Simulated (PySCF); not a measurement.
# OF₂: NMR shifts at several levels of theory, part 1 of 2

Aim: compute the NMR shifts of OF₂ (`FOF`) at several levels, and see how far they spread and what each costs.

Programs: PySCF 2.14.0, with density-fitted response routines of our own. Each step states its level of theory. These are calculated values for one molecule in the gas phase, unless marked as measured. Atoms are numbered from 0 throughout.

**Experimental background.**

G. L. Stoychev, PhD thesis, Univ. Bonn 2021 (Stoychev, Auer, Izsak, Neese, JCTC 2018, 14, 619) reports, for the gas: ¹⁷O shielding of O1 -493.6 ppm; ¹⁹F shielding of F0, F2 -59.7 ppm.

The results are compared with them further down.

## (1) The starting structure

3 atoms, charge 0, multiplicity 1; geometry from: MMFF94s.

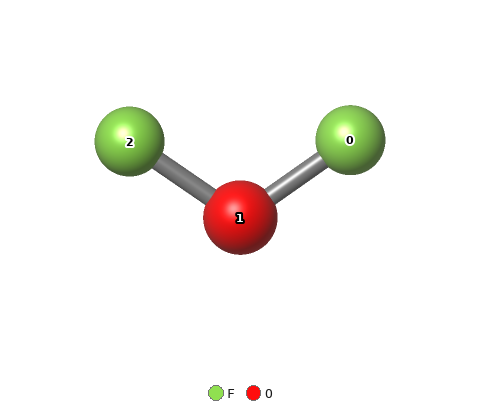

As it starts; fluorine green, oxygen red, atoms numbered.

## (2) Relaxing the molecule at PBE0-D3(BJ)/def2-SVP

The job: settings as JSON, then the geometry in Å.

```
{"job": {"xc": "PBE0", "basis": "def2-SVP", "d3": "d3bj", "grid": 1, "kind": "geom"}, "charge": 0, "multiplicity": 1}
F     -1.162690    -0.271379    -0.000000
O     -0.000886     0.538933    -0.000000
F      1.163577    -0.267554     0.000000
```

Started as:

```sh
$ OMP_NUM_THREADS=1 python probes_run.py task.json out
```

This one command runs all jobs of the session in turn.

Log:

```text
step   0  E = -274.16559718  max force = 0.029222
step   1  E = -274.16953996  max force = 0.006127
step   2  E = -274.16975914  max force = 0.002680
step   3  E = -274.16981362  max force = 0.000536
step   4  E = -274.16981441  max force = 0.000233
optimisation converged
```

It took 2.5 s on 1 thread of Arm Neoverse V1, shared host; peak memory 0.24 GiB.

The steps of the relaxation:

| step | energy from step 0 (eV) | largest force component (eV/Å) |
| --- | --- | --- |
| 0 | 0.0000 | 1.5027 |
| 1 | -0.1073 | 0.3151 |
| 2 | -0.1133 | 0.1378 |
| 3 | -0.1147 | 0.0276 |
| 4 | -0.1148 | 0.0120 |

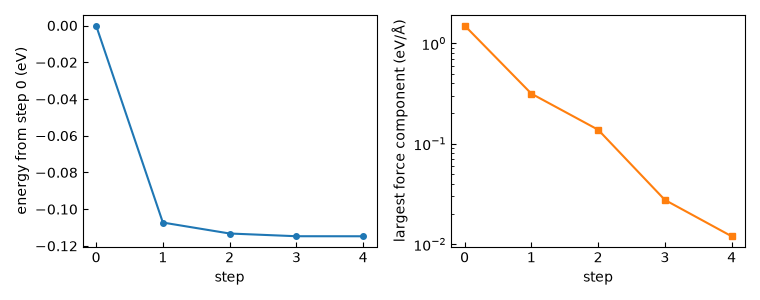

Energy and force, step by step.

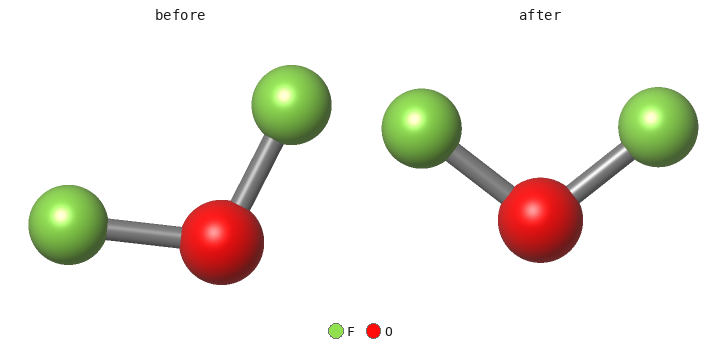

Before and after, at one scale.

Distances of close pairs at the start and the end, largest changes first:

| bond | before (Å) | after (Å) | change (Å) |
| --- | --- | --- | --- |
| F0–O1 | 1.416 | 1.379 | -0.038 |
| O1–F2 | 1.416 | 1.379 | -0.037 |

The final coordinates are the input of the step that follows.

| at the end point | value |
| --- | --- |
| point group (found at 0.08 Å tolerance) | C2v |
| rotational constants (GHz, main isotopes) | 62.307, 11.259, 9.536 |
| dipole moment (D) | 0.22 |

## (3) NMR shieldings: HF/pcSseg-2

The job: settings as JSON, then the geometry in Å.

```
{"job": {"kind": "nmr", "xc": "HF", "basis": "pcSseg-2", "pop": false}, "charge": 0, "multiplicity": 1}
F     -1.093230     0.257069    -0.000000
O      0.264053     0.500531     0.000000
F      0.829177    -0.757599     0.000000
```

With the program's defaults for keys left out, this is: GIAO HF/pcSseg-2 NMR shielding, non-relativistic, gas phase.

Log:

```text
final grid: 34416 points
cycle   1  E = -273.4682850368  dE =  1.116e-01  |g| = 7.459e-01  |ddm| = 1.255e+00
cycle   2  E = -273.5209627746  dE = -5.268e-02  |g| = 5.731e-01  |ddm| = 4.553e-01
cycle   3  E = -273.5665278487  dE = -4.557e-02  |g| = 8.000e-02  |ddm| = 1.866e-01
cycle   4  E = -273.5680570486  dE = -1.529e-03  |g| = 3.156e-02  |ddm| = 4.507e-02
cycle   5  E = -273.5683980569  dE = -3.410e-04  |g| = 9.021e-03  |ddm| = 2.342e-02
cycle   6  E = -273.5684492760  dE = -5.122e-05  |g| = 2.714e-03  |ddm| = 1.136e-02
cycle   7  E = -273.5684538436  dE = -4.568e-06  |g| = 5.885e-04  |ddm| = 3.845e-03
cycle   8  E = -273.5684540246  dE = -1.809e-07  |g| = 9.065e-05  |ddm| = 7.976e-04
cycle   9  E = -273.5684540286  dE = -4.061e-09  |g| = 1.719e-05  |ddm| = 1.045e-04
cycle  10  E = -273.5684540288  dE = -1.651e-10  |g| = 5.397e-06  |ddm| = 1.753e-05
converged SCF energy = -273.5684540288

GIAO shielding tensors (ppm)
atom      isotropic    diamagn.    paramagn.     s11        s22        s33       span
  0 F       67.563     466.363    -398.799   -373.943    159.653    416.980    790.923
  1 O     -364.569     372.661    -737.230   -526.511   -302.408   -264.787    261.724
  2 F       67.340     466.365    -399.025   -374.598    159.477    417.141    791.739
```

Run time: 0.9 s. Hardware: 1 thread of Arm Neoverse V1, shared host; peak memory 0.34 GiB.

The references, computed at this level on geometries of the same kind, shield at (ppm): ¹⁹F CFCl3 245.3, ¹⁷O H2O 326.3. Their shielding less the atom's gives the shift. The references are single molecules in the gas phase, so shifts against H2O, NH3, PH3, H3PO4 or CFCl3 are not on the usual liquid scales and can be off by tens of ppm. Atoms listed in one row are averaged.

| atoms | environment | σ (ppm) | δ (ppm) | measured |
| --- | --- | --- | --- | --- |
| F0, F2 | fluorine bonded to O | 67.5 | 177.8 | -59.7 (σ) |
| O1 | oxygen bonded to 2 F | -364.6 | 690.9 | -493.6 (σ) |

Measured data from: gas; G. L. Stoychev, PhD thesis, Univ. Bonn 2021 (Stoychev, Auer, Izsak, Neese, JCTC 2018, 14, 619). (σ) marks an absolute shielding.

## (4) Nuclear shieldings: LDA/pcSseg-2

The job: settings as JSON, then the geometry in Å.

```
{"job": {"kind": "nmr", "xc": "LDA", "basis": "pcSseg-2", "pop": false}, "charge": 0, "multiplicity": 1}
F     -1.093230     0.257069    -0.000000
O      0.264053     0.500531     0.000000
F      0.829177    -0.757599     0.000000
```

Method: GIAO LDA/pcSseg-2 NMR shielding, non-relativistic, gas phase.

Log:

```text
coarse grid: 3264 points
cycle   1  E = -272.9916805206  dE =  3.558e-01  |g| = 4.833e-01  |ddm| = 1.261e+00
cycle   2  E = -272.8299810140  dE =  1.617e-01  |g| = 1.129e+00  |ddm| = 4.690e-01
cycle   3  E = -273.0135571650  dE = -1.836e-01  |g| = 2.476e-01  |ddm| = 4.280e-01
cycle   4  E = -273.0234392066  dE = -9.882e-03  |g| = 2.798e-02  |ddm| = 1.094e-01
cycle   5  E = -273.0235360057  dE = -9.680e-05  |g| = 9.358e-03  |ddm| = 1.228e-02
cycle   6  E = -273.0235500196  dE = -1.401e-05  |g| = 1.101e-03  |ddm| = 5.160e-03
cycle   7  E = -273.0235498933  dE =  1.263e-07  |g| = 1.362e-03  |ddm| = 8.854e-04
final grid: 34416 points
cycle   8  E = -273.0102162047  dE = -8.799e-06  |g| = 5.213e-03  |ddm| = 7.141e-03
cycle   9  E = -273.0101802959  dE =  3.591e-05  |g| = 1.580e-02  |ddm| = 7.980e-03
cycle  10  E = -273.0102205224  dE = -4.023e-05  |g| = 6.511e-04  |ddm| = 6.014e-03
cycle  11  E = -273.0102205694  dE = -4.694e-08  |g| = 2.538e-04  |ddm| = 3.298e-04
cycle  12  E = -273.0102205769  dE = -7.488e-09  |g| = 1.633e-04  |ddm| = 1.460e-04
cycle  13  E = -273.0102205809  dE = -4.016e-09  |g| = 1.744e-05  |ddm| = 6.103e-05
cycle  14  E = -273.0102205809  dE = -3.945e-11  |g| = 1.707e-06  |ddm| = 7.555e-06
converged SCF energy = -273.0102205809

GIAO shielding tensors (ppm)
atom      isotropic    diamagn.    paramagn.     s11        s22        s33       span
  0 F      -39.264     467.756    -507.019   -475.422     54.134    303.497    778.920
  1 O     -565.967     375.201    -941.168   -642.677   -607.979   -447.246    195.431
  2 F      -39.435     467.759    -507.194   -476.286     54.233    303.749    780.035
```

Wall time 2.5 s (1 thread of Arm Neoverse V1, shared host); peak memory 0.34 GiB.

This run: δ F0 177.6, O1 900.3 ppm (means over like atoms).

## (5) Shielding tensors: PBE/pcSseg-2

The job: settings as JSON, then the geometry in Å.

```
{"job": {"kind": "nmr", "xc": "PBE", "basis": "pcSseg-2", "pop": false}, "charge": 0, "multiplicity": 1}
F     -1.093230     0.257069    -0.000000
O      0.264053     0.500531     0.000000
F      0.829177    -0.757599     0.000000
```

Method: GIAO PBE/pcSseg-2 NMR shielding, non-relativistic, gas phase.

Log:

```text
coarse grid: 3264 points
cycle   1  E = -274.5192859758  dE =  3.530e-01  |g| = 5.051e-01  |ddm| = 1.243e+00
cycle   2  E = -274.3309377622  dE =  1.883e-01  |g| = 1.207e+00  |ddm| = 4.992e-01
cycle   3  E = -274.5453002682  dE = -2.144e-01  |g| = 2.272e-01  |ddm| = 4.494e-01
cycle   4  E = -274.5537912049  dE = -8.491e-03  |g| = 2.462e-02  |ddm| = 1.039e-01
cycle   5  E = -274.5538747797  dE = -8.357e-05  |g| = 6.105e-03  |ddm| = 9.644e-03
cycle   6  E = -274.5538806501  dE = -5.870e-06  |g| = 1.183e-03  |ddm| = 3.662e-03
final grid: 34416 points
cycle   7  E = -274.5434500640  dE = -2.314e-05  |g| = 7.288e-03  |ddm| = 1.121e-02
cycle   8  E = -274.5433828857  dE =  6.718e-05  |g| = 2.159e-02  |ddm| = 1.046e-02
cycle   9  E = -274.5434584008  dE = -7.552e-05  |g| = 1.493e-03  |ddm| = 7.707e-03
cycle  10  E = -274.5434586911  dE = -2.903e-07  |g| = 2.975e-04  |ddm| = 6.864e-04
cycle  11  E = -274.5434586935  dE = -2.311e-09  |g| = 2.677e-04  |ddm| = 1.973e-04
cycle  12  E = -274.5434587053  dE = -1.180e-08  |g| = 3.241e-05  |ddm| = 1.094e-04
cycle  13  E = -274.5434587054  dE = -1.570e-10  |g| = 3.003e-06  |ddm| = 1.408e-05
converged SCF energy = -274.5434587054

GIAO shielding tensors (ppm)
atom      isotropic    diamagn.    paramagn.     s11        s22        s33       span
  0 F      -34.362     468.176    -502.539   -460.536     51.477    305.972    766.507
  1 O     -533.161     375.534    -908.695   -600.987   -566.576   -431.921    169.066
  2 F      -34.555     468.180    -502.734   -461.368     51.451    306.253    767.620
```

Wall time 3 s (1 thread of Arm Neoverse V1, shared host); peak memory 0.34 GiB.

This run: δ F0 177.4, O1 861.0 ppm (means over like atoms).

## (6) Shielding tensors: BLYP/pcSseg-2

The job: settings as JSON, then the geometry in Å.

```
{"job": {"kind": "nmr", "xc": "BLYP", "basis": "pcSseg-2", "pop": false}, "charge": 0, "multiplicity": 1}
F     -1.093230     0.257069    -0.000000
O      0.264053     0.500531     0.000000
F      0.829177    -0.757599     0.000000
```

Level: GIAO BLYP/pcSseg-2 NMR shielding, non-relativistic, gas phase.

Log:

```text
coarse grid: 3264 points
cycle   1  E = -274.7642166794  dE =  3.492e-01  |g| = 5.186e-01  |ddm| = 1.246e+00
cycle   2  E = -274.5628942416  dE =  2.013e-01  |g| = 1.252e+00  |ddm| = 5.141e-01
cycle   3  E = -274.7908239452  dE = -2.279e-01  |g| = 2.395e-01  |ddm| = 4.653e-01
cycle   4  E = -274.8002756966  dE = -9.452e-03  |g| = 2.370e-02  |ddm| = 1.117e-01
cycle   5  E = -274.8003629800  dE = -8.728e-05  |g| = 2.260e-03  |ddm| = 9.554e-03
cycle   6  E = -274.8003634999  dE = -5.199e-07  |g| = 1.299e-03  |ddm| = 1.616e-03
final grid: 34416 points
cycle   7  E = -274.7868317508  dE = -1.420e-05  |g| = 4.521e-03  |ddm| = 8.744e-03
cycle   8  E = -274.7868085479  dE =  2.320e-05  |g| = 1.269e-02  |ddm| = 7.016e-03
cycle   9  E = -274.7868349953  dE = -2.645e-05  |g| = 1.415e-03  |ddm| = 5.052e-03
cycle  10  E = -274.7868352527  dE = -2.573e-07  |g| = 2.664e-04  |ddm| = 6.353e-04
cycle  11  E = -274.7868352544  dE = -1.766e-09  |g| = 2.355e-04  |ddm| = 1.749e-04
cycle  12  E = -274.7868352633  dE = -8.909e-09  |g| = 2.124e-05  |ddm| = 9.086e-05
cycle  13  E = -274.7868352634  dE = -6.833e-11  |g| = 2.403e-06  |ddm| = 9.435e-06
converged SCF energy = -274.7868352634

GIAO shielding tensors (ppm)
atom      isotropic    diamagn.    paramagn.     s11        s22        s33       span
  0 F      -44.686     468.568    -513.254   -479.028     40.918    304.052    783.080
  1 O     -545.877     375.190    -921.067   -614.055   -575.906   -447.670    166.386
  2 F      -44.871     468.572    -513.443   -479.825     40.866    304.347    784.172
```

Wall time 3 s (1 thread of Arm Neoverse V1, shared host); peak memory 0.34 GiB.

In short: δ F0 187.9, O1 871.0 ppm (means over like atoms).

## (7) Shielding tensors: BP86/pcSseg-2

The job: settings as JSON, then the geometry in Å.

```
{"job": {"kind": "nmr", "xc": "BP86", "basis": "pcSseg-2", "pop": false}, "charge": 0, "multiplicity": 1}
F     -1.093230     0.257069    -0.000000
O      0.264053     0.500531     0.000000
F      0.829177    -0.757599     0.000000
```

Method: GIAO BP86/pcSseg-2 NMR shielding, non-relativistic, gas phase.

Log:

```text
coarse grid: 3264 points
cycle   1  E = -274.7768759366  dE =  3.523e-01  |g| = 5.105e-01  |ddm| = 1.243e+00
cycle   2  E = -274.5846087235  dE =  1.923e-01  |g| = 1.220e+00  |ddm| = 5.032e-01
cycle   3  E = -274.8035236683  dE = -2.189e-01  |g| = 2.267e-01  |ddm| = 4.512e-01
cycle   4  E = -274.8120060566  dE = -8.482e-03  |g| = 2.450e-02  |ddm| = 1.034e-01
cycle   5  E = -274.8120901408  dE = -8.408e-05  |g| = 5.712e-03  |ddm| = 9.429e-03
cycle   6  E = -274.8120951550  dE = -5.014e-06  |g| = 1.206e-03  |ddm| = 3.335e-03
final grid: 34416 points
cycle   7  E = -274.8010375694  dE = -3.510e-06  |g| = 1.083e-02  |ddm| = 8.997e-03
cycle   8  E = -274.8008809171  dE =  1.567e-04  |g| = 3.327e-02  |ddm| = 1.463e-02
cycle   9  E = -274.8010555873  dE = -1.747e-04  |g| = 4.977e-04  |ddm| = 1.122e-02
cycle  10  E = -274.8010555980  dE = -1.072e-08  |g| = 4.112e-04  |ddm| = 2.912e-04
cycle  11  E = -274.8010556253  dE = -2.732e-08  |g| = 6.047e-05  |ddm| = 1.792e-04
cycle  12  E = -274.8010556259  dE = -5.620e-10  |g| = 9.088e-06  |ddm| = 2.557e-05
converged SCF energy = -274.8010556259

GIAO shielding tensors (ppm)
atom      isotropic    diamagn.    paramagn.     s11        s22        s33       span
  0 F      -33.698     468.087    -501.785   -459.236     51.349    306.792    766.027
  1 O     -530.044     375.693    -905.737   -596.144   -562.073   -431.915    164.228
  2 F      -33.882     468.091    -501.973   -460.046     51.317    307.082    767.127
```

It took 2.9 s on 1 thread of Arm Neoverse V1, shared host; peak memory 0.34 GiB.

In short: δ F0 177.7, O1 856.1 ppm (means over like atoms).

## (8) NMR shieldings: OPBE/pcSseg-2

The job: settings as JSON, then the geometry in Å.

```
{"job": {"kind": "nmr", "xc": "OPBE", "basis": "pcSseg-2", "pop": false}, "charge": 0, "multiplicity": 1}
F     -1.093230     0.257069    -0.000000
O      0.264053     0.500531     0.000000
F      0.829177    -0.757599     0.000000
```

Level: GIAO OPBE/pcSseg-2 NMR shielding, non-relativistic, gas phase.

Log:

```text
coarse grid: 3264 points
cycle   1  E = -274.6154962231  dE =  3.525e-01  |g| = 5.452e-01  |ddm| = 1.233e+00
cycle   2  E = -274.3923309527  dE =  2.232e-01  |g| = 1.295e+00  |ddm| = 5.473e-01
cycle   3  E = -274.6487729461  dE = -2.564e-01  |g| = 2.014e-01  |ddm| = 4.786e-01
cycle   4  E = -274.6557372111  dE = -6.964e-03  |g| = 2.444e-02  |ddm| = 9.766e-02
cycle   5  E = -274.6558288113  dE = -9.160e-05  |g| = 2.553e-03  |ddm| = 9.628e-03
cycle   6  E = -274.6558294787  dE = -6.674e-07  |g| = 1.589e-03  |ddm| = 1.955e-03
final grid: 34416 points
cycle   7  E = -274.6511890335  dE =  1.047e-04  |g| = 4.055e-02  |ddm| = 2.571e-02
cycle   8  E = -274.6492635815  dE =  1.925e-03  |g| = 1.163e-01  |ddm| = 5.116e-02
cycle   9  E = -274.6514340772  dE = -2.170e-03  |g| = 3.791e-03  |ddm| = 4.001e-02
cycle  10  E = -274.6514366323  dE = -2.555e-06  |g| = 7.754e-04  |ddm| = 1.846e-03
cycle  11  E = -274.6514366869  dE = -5.452e-08  |g| = 5.226e-04  |ddm| = 4.520e-04
cycle  12  E = -274.6514367329  dE = -4.603e-08  |g| = 5.484e-05  |ddm| = 2.301e-04
cycle  13  E = -274.6514367334  dE = -4.694e-10  |g| = 6.178e-06  |ddm| = 2.365e-05
converged SCF energy = -274.6514367334

GIAO shielding tensors (ppm)
atom      isotropic    diamagn.    paramagn.     s11        s22        s33       span
  0 F      -15.065     468.415    -483.480   -421.524     64.026    312.304    733.828
  1 O     -498.771     376.486    -875.258   -562.692   -532.948   -400.675    162.017
  2 F      -15.281     468.419    -483.700   -422.371     63.946    312.581    734.952
```

Run time: 3 s. Hardware: 1 thread of Arm Neoverse V1, shared host; peak memory 0.34 GiB.

Key values: δ F0 170.3, O1 828.0 ppm (means over like atoms).

## (9) NMR shieldings: KT2/pcSseg-2

The job: settings as JSON, then the geometry in Å.

```
{"job": {"kind": "nmr", "xc": "KT2", "basis": "pcSseg-2", "pop": false}, "charge": 0, "multiplicity": 1}
F     -1.093230     0.257069    -0.000000
O      0.264053     0.500531     0.000000
F      0.829177    -0.757599     0.000000
```

Level: GIAO KT2/pcSseg-2 NMR shielding, non-relativistic, gas phase.

Log:

```text
coarse grid: 3264 points
cycle   1  E = -278.3239756639  dE =  3.565e-01  |g| = 6.436e-01  |ddm| = 1.226e+00
cycle   2  E = -277.9918310937  dE =  3.321e-01  |g| = 1.569e+00  |ddm| = 6.686e-01
cycle   3  E = -278.3721929789  dE = -3.804e-01  |g| = 2.041e-01  |ddm| = 5.716e-01
cycle   4  E = -278.3794341367  dE = -7.241e-03  |g| = 3.479e-02  |ddm| = 1.109e-01
cycle   5  E = -278.3796388234  dE = -2.047e-04  |g| = 8.635e-03  |ddm| = 2.083e-02
cycle   6  E = -278.3796496985  dE = -1.088e-05  |g| = 8.882e-04  |ddm| = 3.974e-03
cycle   7  E = -278.3796493393  dE =  3.591e-07  |g| = 1.690e-03  |ddm| = 1.011e-03
final grid: 34416 points
cycle   8  E = -278.3770058372  dE = -2.805e-05  |g| = 4.027e-02  |ddm| = 3.481e-02
cycle   9  E = -278.3751708176  dE =  1.835e-03  |g| = 1.139e-01  |ddm| = 5.041e-02
cycle  10  E = -278.3772436839  dE = -2.073e-03  |g| = 4.962e-03  |ddm| = 3.959e-02
cycle  11  E = -278.3772480436  dE = -4.360e-06  |g| = 8.973e-04  |ddm| = 2.572e-03
cycle  12  E = -278.3772480805  dE = -3.686e-08  |g| = 7.575e-04  |ddm| = 6.160e-04
cycle  13  E = -278.3772481757  dE = -9.520e-08  |g| = 9.613e-05  |ddm| = 3.345e-04
cycle  14  E = -278.3772481772  dE = -1.496e-09  |g| = 1.062e-05  |ddm| = 4.179e-05
cycle  15  E = -278.3772481772  dE = -1.853e-11  |g| = 1.116e-06  |ddm| = 4.257e-06
converged SCF energy = -278.3772481772

GIAO shielding tensors (ppm)
atom      isotropic    diamagn.    paramagn.     s11        s22        s33       span
  0 F      -19.900     469.090    -488.990   -426.847     50.480    316.668    743.515
  1 O     -466.016     376.200    -842.216   -513.632   -486.978   -397.437    116.194
  2 F      -20.102     469.094    -489.196   -427.590     50.323    316.962    744.553
```

Wall time 3.3 s (1 thread of Arm Neoverse V1, shared host); peak memory 0.34 GiB.

This run: δ F0 156.3, O1 790.4 ppm (means over like atoms).

## (10) Shielding tensors: KT3/pcSseg-2

The job: settings as JSON, then the geometry in Å.

```
{"job": {"kind": "nmr", "xc": "KT3", "basis": "pcSseg-2", "pop": false}, "charge": 0, "multiplicity": 1}
F     -1.093230     0.257069    -0.000000
O      0.264053     0.500531     0.000000
F      0.829177    -0.757599     0.000000
```

Level: GIAO KT3/pcSseg-2 NMR shielding, non-relativistic, gas phase.

Log:

```text
coarse grid: 3264 points
cycle   1  E = -278.0088398728  dE =  3.548e-01  |g| = 6.523e-01  |ddm| = 1.224e+00
cycle   2  E = -277.6717809703  dE =  3.371e-01  |g| = 1.578e+00  |ddm| = 6.804e-01
cycle   3  E = -278.0583682304  dE = -3.866e-01  |g| = 2.094e-01  |ddm| = 5.793e-01
cycle   4  E = -278.0660886004  dE = -7.720e-03  |g| = 3.584e-02  |ddm| = 1.174e-01
cycle   5  E = -278.0663092043  dE = -2.206e-04  |g| = 9.530e-03  |ddm| = 2.263e-02
cycle   6  E = -278.0663226092  dE = -1.340e-05  |g| = 7.660e-04  |ddm| = 4.432e-03
cycle   7  E = -278.0663223087  dE =  3.004e-07  |g| = 1.515e-03  |ddm| = 9.080e-04
final grid: 34416 points
cycle   8  E = -278.0634118911  dE =  4.738e-05  |g| = 4.710e-02  |ddm| = 3.635e-02
cycle   9  E = -278.0608983364  dE =  2.514e-03  |g| = 1.329e-01  |ddm| = 5.904e-02
cycle  10  E = -278.0637402196  dE = -2.842e-03  |g| = 5.522e-03  |ddm| = 4.632e-02
cycle  11  E = -278.0637457227  dE = -5.503e-06  |g| = 9.330e-04  |ddm| = 2.884e-03
cycle  12  E = -278.0637457651  dE = -4.230e-08  |g| = 7.804e-04  |ddm| = 6.312e-04
cycle  13  E = -278.0637458670  dE = -1.020e-07  |g| = 1.082e-04  |ddm| = 3.534e-04
cycle  14  E = -278.0637458689  dE = -1.905e-09  |g| = 1.305e-05  |ddm| = 4.675e-05
cycle  15  E = -278.0637458690  dE = -2.819e-11  |g| = 1.416e-06  |ddm| = 5.208e-06
converged SCF energy = -278.0637458690

GIAO shielding tensors (ppm)
atom      isotropic    diamagn.    paramagn.     s11        s22        s33       span
  0 F      -20.063     469.500    -489.562   -425.899     48.778    316.932    742.831
  1 O     -472.852     376.430    -849.282   -523.788   -496.910   -397.858    125.929
  2 F      -20.279     469.503    -489.782   -426.664     48.596    317.230    743.894
```

Run time: 3.3 s. Hardware: 1 thread of Arm Neoverse V1, shared host; peak memory 0.34 GiB.

In short: δ F0 167.1, O1 796.7 ppm (means over like atoms).

## (11) Shielding tensors: B97-D/pcSseg-2

The job: settings as JSON, then the geometry in Å.

```
{"job": {"kind": "nmr", "xc": "B97-D", "basis": "pcSseg-2", "pop": false}, "charge": 0, "multiplicity": 1}
F     -1.093230     0.257069    -0.000000
O      0.264053     0.500531     0.000000
F      0.829177    -0.757599     0.000000
```

Method: GIAO B97-D/pcSseg-2 NMR shielding, non-relativistic, gas phase.

Log:

```text
coarse grid: 3264 points
cycle   1  E = -274.6235258035  dE =  3.537e-01  |g| = 5.667e-01  |ddm| = 1.230e+00
cycle   2  E = -274.3787499138  dE =  2.448e-01  |g| = 1.363e+00  |ddm| = 5.687e-01
cycle   3  E = -274.6579623956  dE = -2.792e-01  |g| = 2.214e-01  |ddm| = 5.007e-01
cycle   4  E = -274.6664109545  dE = -8.449e-03  |g| = 2.479e-02  |ddm| = 1.080e-01
cycle   5  E = -274.6665116641  dE = -1.007e-04  |g| = 2.924e-03  |ddm| = 1.159e-02
cycle   6  E = -274.6665123571  dE = -6.930e-07  |g| = 1.819e-03  |ddm| = 1.889e-03
final grid: 34416 points
cycle   7  E = -274.6552148692  dE =  3.605e-05  |g| = 2.951e-02  |ddm| = 1.761e-02
cycle   8  E = -274.6542920816  dE =  9.228e-04  |g| = 8.202e-02  |ddm| = 3.552e-02
cycle   9  E = -274.6553323307  dE = -1.040e-03  |g| = 6.410e-03  |ddm| = 2.839e-02
cycle  10  E = -274.6553395012  dE = -7.170e-06  |g| = 6.513e-04  |ddm| = 3.044e-03
cycle  11  E = -274.6553395437  dE = -4.252e-08  |g| = 4.065e-04  |ddm| = 3.880e-04
cycle  12  E = -274.6553395715  dE = -2.781e-08  |g| = 3.627e-05  |ddm| = 1.765e-04
cycle  13  E = -274.6553395717  dE = -1.903e-10  |g| = 5.592e-06  |ddm| = 1.535e-05
converged SCF energy = -274.6553395717

GIAO shielding tensors (ppm)
atom      isotropic    diamagn.    paramagn.     s11        s22        s33       span
  0 F      -29.756     468.723    -498.478   -450.083     51.259    309.557    759.640
  1 O     -521.969     376.192    -898.161   -587.068   -552.987   -425.852    161.216
  2 F      -29.952     468.726    -498.678   -450.885     51.173    309.856    760.742
```

Wall time 3 s (1 thread of Arm Neoverse V1, shared host); peak memory 0.34 GiB.

In short: δ F0 184.0, O1 847.2 ppm (means over like atoms).

(Continued in part 2 of 2.)
